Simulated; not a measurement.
# Charge state −1 of Sr_Mg in MgO (Fm-3m), part 2 of 2

Aim: the structure, spin and electronic states of Sr_Mg in MgO (Fm-3m) with charge −1. The model is a cell of 54 host atoms with 1 Mg taken out and 1 Sr put in.

Plane-wave PAW DFT, r2SCAN; relaxation and single points of a defect supercell at fixed charge in a uniform background.

So far: Starting point; Geometry, r2SCAN.

## (2) Geometry, r2SCAN (continued)

Level of this step: plane-wave PAW DFT, r2SCAN; relaxation of all atoms of a defect supercell at fixed charge in a uniform background; PAW set soft_1.

Relaxation path:

```csv
step,energy less that of the first step (eV),largest force component (eV/Å)
1,0.0000,5.2422
2,-3.0297,0.9739
3,-3.5177,0.0286
4,-3.5177,0.0288
5,-3.5181,0.0122
```

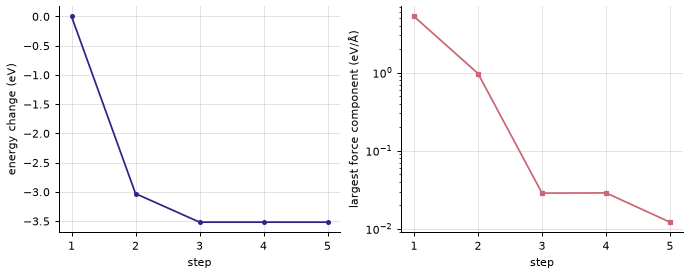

Energy and largest force along the relaxation.

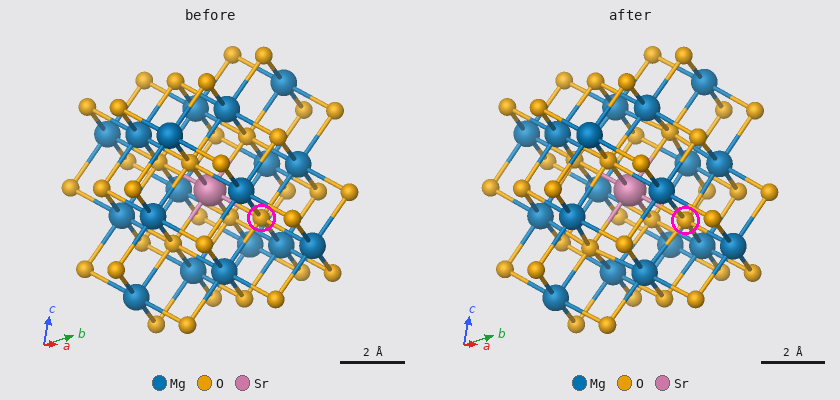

Before and after: the atoms that start within 5 Å of the centre. O50, which moves most, is ringed if it is among them.

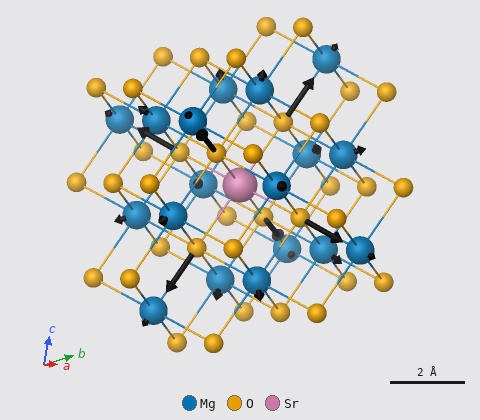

Displacements in the relaxation from the typed sites near the centre, exaggerated, the mean shift taken out; the longest in the cell stands for 0.17 Å.

The atoms that moved most (Å, from the sites as typed, ahead of the random displacement, the mean shift of all atoms taken out):

```
atom      dx      dy      dz  length
 O50  -0.002  -0.002   0.174   0.174
 O44  -0.174   0.003   0.002   0.174
 O46  -0.003   0.174  -0.002   0.174
 O32   0.003  -0.174   0.002   0.174
 O34   0.174  -0.003  -0.002   0.174
 O28   0.002   0.002  -0.173   0.174
 Mg9  -0.032   0.032   0.000   0.045
Mg13  -0.032   0.000   0.032   0.045
```

The largest force component ends at 0.0122 eV/Å, within the tolerance of 0.02 eV/Å. The energy fell by 3.52 eV, counted from the randomly displaced start.

Neighbours of Sr51 at the end:

| atom | distance (Å) |
| --- | --- |
| O46 | 2.277 |
| O50 | 2.277 |
| O28 | 2.277 |
| O44 | 2.277 |
| O34 | 2.277 |
| O32 | 2.278 |
| Mg49 | 3.020 |
| Mg39 | 3.020 |
| Mg15 | 3.020 |
| Mg53 | 3.020 |
| Mg45 | 3.020 |
| Mg13 | 3.020 |
| Mg33 | 3.020 |
| Mg37 | 3.020 |
| Mg9 | 3.020 |
| Mg35 | 3.020 |

## (3) Single point

Defect states can disperse in a cell of this size, so the energy is taken again at a 2×2×2 shifted mesh, on the relaxed structure. This run also reports how far each state near the gap is spread, and the spin density at the nuclei.

The sampling is now a 2×2×2 shifted mesh.

The input, qm1_M1.point/input.yaml:

```yaml
crystal:
  checkpoint: "../qm1_M1.relax.run"
  host: checkpoint
total_charge: -1
basis:
  ecutwfc: 500
  xc_grid: 2
hamiltonian:
  xc: r2scan
  pseudopotentials: { kind: paw, paw: { folder: soft_1 } }
kpoints:
  mp_grid: { grid: [2, 2, 2], shift: [0.5, 0.5, 0.5] }
magnetization:
  spin_polarized: true
  initial_magnetization: 1
  spin_locking: { lock_magnetization: hard }
scf:
  occupations: { method: fermi_dirac, width: 0.01 }
  max_iter: 60
output:
  forces: true
  eigenvalues: true
  charged_corrections:
    epsilon: 3.24
    static_epsilon: 10.37
    defect_position: [0.666667, 0.666667, 0.333333]
  eigenstates: { localisation: true }
  populations: true
  efg: {}
  band_densities: [{ bands: [v1, v1] }, { bands: [c1, c1] }]
  write_density: true
  write_potential: true
  volumetric_format: npy
checkpoint:
  read: "../qm1_M1.relax.run"
  write: "../qm1_M1.point.run"
  compress: false
  write_wavefunctions: false
  write_every: 100000
```

Started as:

```
$ dft run input.yaml --threads 4 --pin off --max-ram 7536MiB --backend cpu --events-out ev --progress --plain --runs-dir out
```

Numbers of over 12 decimals in the logs are rounded to 6 here.

Log:

```text
[...]
crystal.checkpoint: the structure is that of <dir>, a `relax` run, at its step 5: its result, under r2scan at a charge of -1 e; 54 atoms read, 0 with a starting moment; crystal.structure_sha256 for this input is
Sr: output.efg is read without spin–orbit coupling, which moves field gradients at and beside such atoms by some per cent and up to a factor of two; PAW files take it under magnetization.noncollinear and magnetization.spin_orbit
[...]
Crystal: 54 atoms, lattice volume = 502.776 Å³
Basis set: ecut = 500 eV, 12675 PW (Γ), exchange–correlation on 144×144×144 points (8 copies of the dense FFT grid, shifted against one another)
Bands: 271, of which v1, the nominal top of the filled ones, is band 217 counted from 1 (216 counted from 0)
Symmetry: 1 space group operations
[...]
k-points: 4 of 8 (time reversal used)
[...]
Stability of the state it starts from, as read at its close in the collinear treatment: not read, because the mixer in use, unlike msr1, does not test its closes by its own steps (another_mixer); its run was given moments
Starting moments: Σ|m| = 1 μB on 54 of 54 sites; this step starts from the density that it was given
[...]
SCF iter   8: F=-69065.535701 eV  HF=-69065.535701 eV  |F-HF|=1.75e-10  |Δ(HF+E_count)|=   2.65e-7  Δρ=1.59e-6 (↑1.54e-6 ↓1.59e-6)  dr2=3.43e-8  dr2_τ=6.27e-10  dr2_m=4.33e-10  M=1.000 μB ∫|m|=1.015 μB  ethr=2.31e-11  ⟨swp⟩=12.2  Hψ=14904  notcnv=0
SCF 1 converged in 8 iterations: F = -69065.535701 eV  dr2 = 3.43e-8
[...]
this state was not tested for a lower state beside it, because the mixer in use, unlike msr1, does not test its closes by its own steps (another_mixer; see scf.mixing.algorithm and scf.lower_state_search)
SCF converged after 8 iterations
Magnetization: 1.0000 μB (217.0000 up, 216.0000 down)
Absolute magnetization: 1.0151 μB (∫|ρ↑−ρ↓|, with the PAW one-centre terms)
[...]
Per-site moments (μB) at R_I (Å): [(0.00314762, 0.807991), (0.011079, 0.855241), (0.00608795, 0.866171), [... 51 left out ...]
Free energy (F): -69065.535701 eV
[...]
Internal energy: -69065.535701 eV  (E = F + TS)
E sigma→0 (E₀):  -69065.535701 eV
Fermi energy:    14.661605 (↑ 15.402227, ↓ 11.155928) eV
[...]
--- Forces (eV/Å), atoms counted from 1 ---
  atom   1  Mg    -0.00320819    -0.00263862    -0.01179316
  atom   2  O     -0.00884847    -0.00867963     0.00134047
  [... 10 atoms left out ...]
  atom  13  Mg     0.00323576    -0.00012859    -0.00403626
  [... 1 atom left out ...]
  atom  15  Mg     0.00784152    -0.01138898    -0.01171992
  [... 12 atoms left out ...]
  atom  28  O     -0.00727733    -0.00626638    -0.02309904
  [... 3 atoms left out ...]
  atom  32  O     -0.00853133    -0.02136565    -0.00716904
  [... 1 atom left out ...]
  atom  34  O      0.02146387     0.00941998     0.00564822
  [... 2 atoms left out ...]
  atom  37  Mg    -0.00018934     0.00352524    -0.00380458
  [... 6 atoms left out ...]
  atom  44  O     -0.02176045    -0.01042113    -0.00495243
  [... 1 atom left out ...]
  atom  46  O      0.00873456     0.02189793     0.00738948
  [... 3 atoms left out ...]
  atom  50  O      0.00765776     0.00592781     0.02120383
  atom  51  Sr     0.00027163    -0.00023492    -0.00017074
  [... 3 atoms left out ...]
  max |Σ_I F_I| component: 1.82e-2 eV/Å
--- PAW observables at the nuclei: V_zz in 10²¹ V/m², potentials from the cell's mean, atoms counted from 1 ---
  [... 24 lines on atoms farther from the defect left out ...]
  atom  13  Mg V_zz =    +0.388787   η = 0.9907   by run symmetry: allowed
            electrostatic potential = -1105.990172 V   contact ρ = 7812.053148 e/Å³   contact ρ_s (e/Å³): all electrons +0.503262, valence +0.493080
  [... 2 lines on atoms farther from the defect left out ...]
  atom  15  Mg V_zz =    +0.425712   η = 0.7620   by run symmetry: allowed
[...]
atom  28  O  V_zz =    -4.016387   η = 0.0086   by run symmetry: allowed
[...]
atom  32  O  V_zz =    -4.016480   η = 0.0095   by run symmetry: allowed
[...]
atom  34  O  V_zz =    -4.016667   η = 0.0093   by run symmetry: allowed
[...]
atom  37  Mg V_zz =    +0.388505   η = 0.9932   by run symmetry: allowed
[...]
atom  44  O  V_zz =    -4.016844   η = 0.0095   by run symmetry: allowed
[...]
atom  46  O  V_zz =    -4.017366   η = 0.0095   by run symmetry: allowed
[...]
atom  50  O  V_zz =    -4.017884   η = 0.0085   by run symmetry: allowed
[...]
atom  51  Sr V_zz =    +0.298687   η = 0.0713   by run symmetry: allowed
[...]
--- Charged-cell corrections in eV (Makov–Payne, q = -1.000 e, ε = 3.240 of the electrons, 10.370 with the ions) ---
[...]
E_corr1          = +0.807157  (monopole, q²α_M/2εL)
  F Makov-Payne    = n/a  (the rows are of the electrons' constant alone; dft place-levels tells what screens the charge)
[...]
--- Band table (eV; the first three rows and the last of 8) ---
[...]
[... further k-points left out ...]
--- Löwdin populations: 54 sites ---
  site symbol       q [e]    m [muB]
     0     Mg      8.4502     0.0168
     1      O      7.4409     0.0145
  [... 10 atoms left out ...]
    12     Mg      8.4607     0.0207
  [... 1 atom left out ...]
    14     Mg      8.4615     0.0212
  [... 12 atoms left out ...]
    27      O      7.4316     0.0139
  [... 3 atoms left out ...]
    31      O      7.4316     0.0139
  [... 1 atom left out ...]
    33      O      7.4316     0.0139
  [... 2 atoms left out ...]
    36     Mg      8.4607     0.0207
  [... 6 atoms left out ...]
    43      O      7.4316     0.0139
  [... 1 atom left out ...]
    45      O      7.4316     0.0139
  [... 3 atoms left out ...]
    49      O      7.4316     0.0139
    50     Sr      8.3151     0.0412
  [... 3 atoms left out ...]
  spilling = 0.009150 (of n_electrons = 433.000000)
--- Band densities, each state counted as filled ---
  window                                       electrons  max residual (eV)  cut levels
  bands: [v1, v1]                    1.000000 + 1.000000             2.1e-4           0
  bands: [c1, c1]                    1.000000 + 1.000000             3.0e-4           0
```

Wall time 2.1 min (4 threads of Arm Neoverse V2, shared host); peak memory 3.9 GiB.

Under r2SCAN at a 2×2×2 shifted mesh the largest force component on this structure is 0.02 eV/Å.

From eigenstates.tsv, first k-point; energies on the run's zero. The participation number counts the atoms that a state is spread over, of 54; bands count from 0.

```csv
spin,band,energy (eV),occupation,participation,largest share on,share
down,210,7.690,1.00,30.1,O28,0.04
down,211,7.722,1.00,17.5,O28,0.09
down,212,7.763,1.00,19.6,O32,0.10
down,213,7.763,1.00,19.6,O50,0.11
down,214,8.063,1.00,20.7,O28,0.11
down,215,8.063,1.00,20.7,O32,0.09
down,216,14.242,0.00,53.3,O26,0.02
down,217,16.139,0.00,8.7,Sr51,0.31
down,218,16.159,0.00,50.8,Sr51,0.04
down,219,16.237,0.00,5.8,Sr51,0.39
down,220,16.237,0.00,5.8,Sr51,0.39
up,211,7.697,1.00,17.4,O28,0.09
up,212,7.736,1.00,19.7,O32,0.10
up,213,7.736,1.00,19.6,O50,0.11
up,214,8.034,1.00,20.5,O28,0.11
up,215,8.034,1.00,20.5,O32,0.09
up,216,14.153,1.00,53.3,O26,0.02
up,217,16.064,0.00,23.0,Sr51,0.16
up,218,16.082,0.00,20.2,Sr51,0.18
up,219,16.185,0.00,5.9,Sr51,0.38
up,220,16.186,0.00,5.9,Sr51,0.38
up,221,16.663,0.00,48.5,O6,0.05
```

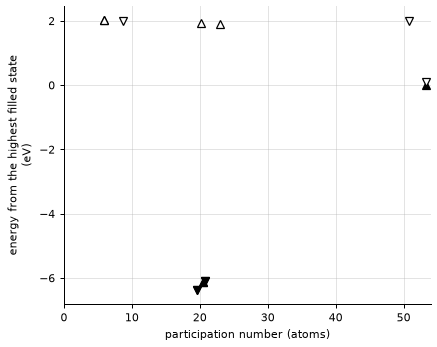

States next to the filling edge at the first k-point: energy against spread. Filled marks are occupied, open marks empty; triangles up and down are the spins.

Valence electrons by atom (Löwdin), nearest atoms first, with the excess over far atoms of the same element, which can also hold differences between inequivalent host sites (the log counts sites from 0):

```
atom  distance from the centre (Å)  electrons  excess
Sr51                          0.01      8.315       -
 O50                          2.27      7.432  -0.009
 O44                          2.28      7.432  -0.009
 O32                          2.28      7.432  -0.009
 O46                          2.28      7.432  -0.009
 O34                          2.28      7.432  -0.009
 O28                          2.28      7.432  -0.009
Mg13                          3.01      8.461   0.004
```

The atoms' spheres hold 0.45 of the 1 μB, none over 0.02 μB.

Isotropic hyperfine couplings from the contact spin densities (Fermi contact term with core polarisation, no dipolar part), the largest:

```csv
atom,isotope,distance from the centre (Å),contact spin density (e/Å³),A (MHz)
O52,17O,3.63,1.05,-93.9
O26,17O,3.64,1.05,-93.9
O30,17O,3.65,1.01,-90.9
O54,17O,3.64,1.01,-90.9
O16,17O,3.65,1.01,-90.9
O8,17O,3.64,1.01,-90.8
O20,17O,3.64,1.01,-90.8
O40,17O,3.64,1.01,-90.8
O6,17O,6.31,0.937,-84.2
O36,17O,4.70,0.834,-75.0
```

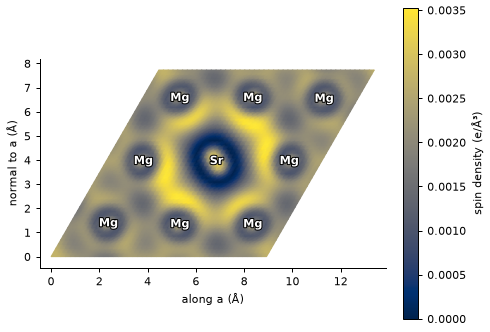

Spin density in the ac plane at fractional y = 0.667, through the centre, with atoms of Mg and Sr within 0.45 Å of it.

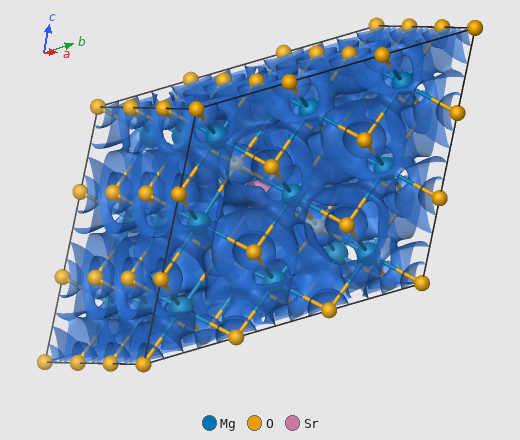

Surface of spin density = 0.002 e/Å³, which holds about 70 % of the integral of its size. Bonds to atoms that aren't drawn are left out.

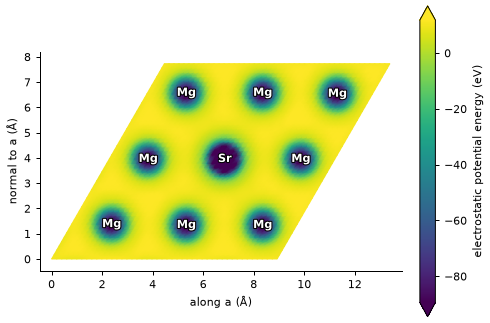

Electrostatic potential energy in the ac plane at fractional y = 0.667, through the centre, with atoms of Mg and Sr within 0.45 Å of it. With pseudopotentials it is smooth inside the atoms' cores, unlike the true potential.

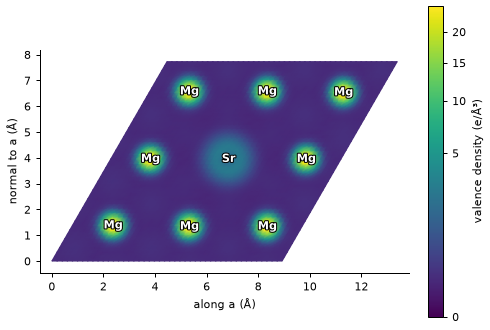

Valence density in the ac plane at fractional y = 0.667, through the centre, with atoms of Mg and Sr within 0.45 Å of it. It is the smooth field of the valence electrons, not physical close to the nuclei. The colour scale is stretched toward low values.

From the caveats of place-levels on the r2SCAN run of this state at a 2×2×2 shifted mesh, each cut to its opening words:

- charge −1 (1 μB): it parts from the run at its places by a charge that spreads by about 3.5 Å along one vector (1.3 Å or more is wide), by its potential at epsilon 3.24, taken [...]
- charge −1 (1 μB): a band-filling correction moves a carrier to the host's band edge, which changes its energy by -1.299 eV
- charge −1 (1 μB): its alignment with the host at atomic sites is doubtful: the cell is too small to show whether the defect's potential has decayed: take a larger one
- charge −1 (1 μB): its moments are held at its close (magnetization.spin_locking), by a field of 0.419 eV a Bohr magneton, and its energy and levels are of the state that this [...]
- charge −1 (1 μB): flagged: stability check not made

## (4) Outcome

```
charge                                                                 : −1
total moment                                                           : 1.00 μB, locked in the input
energy gained in the first finished relaxation of this state as set up : 3.52 eV, from the randomly displaced start
largest displacement from the ideal sites                              : 0.17 Å
neighbours of Sr51                                                     : O 2.28, O 2.28, O 2.28, O 2.28, O 2.28, O 2.28 Å
move of Sr51 off its site                                              : 0.00 Å
states at the filling edge                                             : highest filled above lowest empty
```

At charge −1 the cell relaxes by 3.52 eV from its start (a figure that depends in part on that start) in its first finished relaxation; after the last one (r2SCAN) atoms stand up to 0.17 Å from the ideal sites. place-levels (r2SCAN) holds charge −1 at 1 μB, and puts (0/−1) at 5.72 eV (with band filling) above the valence top, with a gap of 5.68 eV. The energy fell by 3.518 eV from the randomly displaced start; against the sites as typed, O50 ends farthest off, by 0.17 Å, once the mean shift is taken out. Against a neutral run at the same places, place-levels reads the difference in charge as wide (3.52 Å where it is widest against the cell, wide from 1.26 Å); the carrier so read can be that of either run. Under r2SCAN at a 2×2×2 shifted mesh, the highest filled level lies above the lowest empty one, over k-points or spin channels, under a smearing of 0.01 eV. Under r2SCAN at a 2×2×2 shifted mesh, the place-levels run that reads this state adds a band-filling term of -1.30 eV, which it does where it finds carriers beyond a band edge of the host. Under r2SCAN the spin or a carrier reads as spread out; as far as it is, those hyperfine couplings shrink as the cell grows and aren't those of a centre alone. Limits: the images are only 8.9 Å apart; r2SCAN makes the gap too small and tends to spread out bound carriers.

[Logs are printed without paths, hosts, clocks, repeated set-up lines and the standing remarks that a program may print on its own settings, such as how far it seeks lower states.]

[Hosts, paths, dates, database ids (printed as entryN), source tags and the programs' standing remarks are cut or masked in the printed files.]

[A defect's name tells the site on which it was built; relaxed atoms can leave that site.]

[For some hosts the program warned that the k-mesh of the response run may be too coarse for force constants and the static dielectric constant; such warnings are not shown here.]
